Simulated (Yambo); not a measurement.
# Excitons in the absorption of HfS₂

HfS₂, trigonal, space group P3̄m1 (No. 164), a = 3.640 Å and c = 6.056 Å. Yambo solved the Bethe–Salpeter equation on PBE bands, whose empty ones were raised by 1.29 eV, with 3 filled and 3 empty bands. The dashed curve leaves the interaction of electron and hole out. All lines were widened by a Gaussian of 0.43 eV.

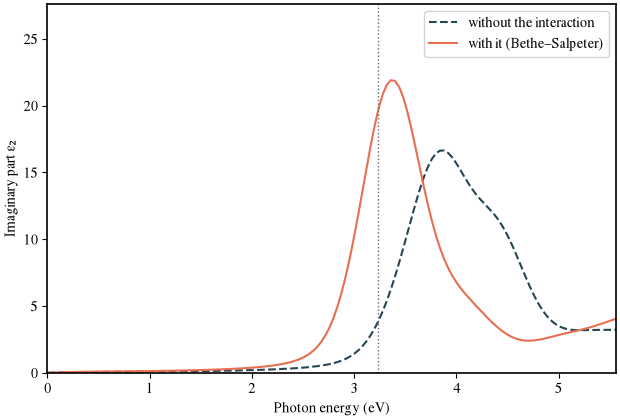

The dotted line marks the smallest vertical gap on the mesh, 3.23 eV. The interaction adds strength to the first part of the spectrum. The tallest peak lies at 3.4 eV with the interaction and at 3.9 eV without.

On a mesh of 12 × 12 × 6 k-points a binding energy isn't settled, but the trend is clear. All energies rest on the gap that was put in, which can be off by over 1 eV. Only the bands nearest the gap take part, so both curves lack strength, most of all at high energy. Spin–orbit coupling, sizeable for Hf, isn't included.

Unless a measurement is named, the values are calculated.

Wall times in the study that this comes from, which may hold more runs than are used here (PBE, HfS2, 3 atoms, cutoff 50 Ry), all on 8 MPI ranks of Arm Neoverse V2, shared host:

| program | run | k-mesh | bands | wall time |
| --- | --- | --- | --- | --- |
| Quantum ESPRESSO's pw.x | SCF | 6×6×4 | – | 2.9 s |
| Quantum ESPRESSO's pw.x | states at fixed density | 12×12×6 | 37 | 8.4 s |

Each time is that of one step. Some steps read the files of earlier runs, which need not all be listed here.
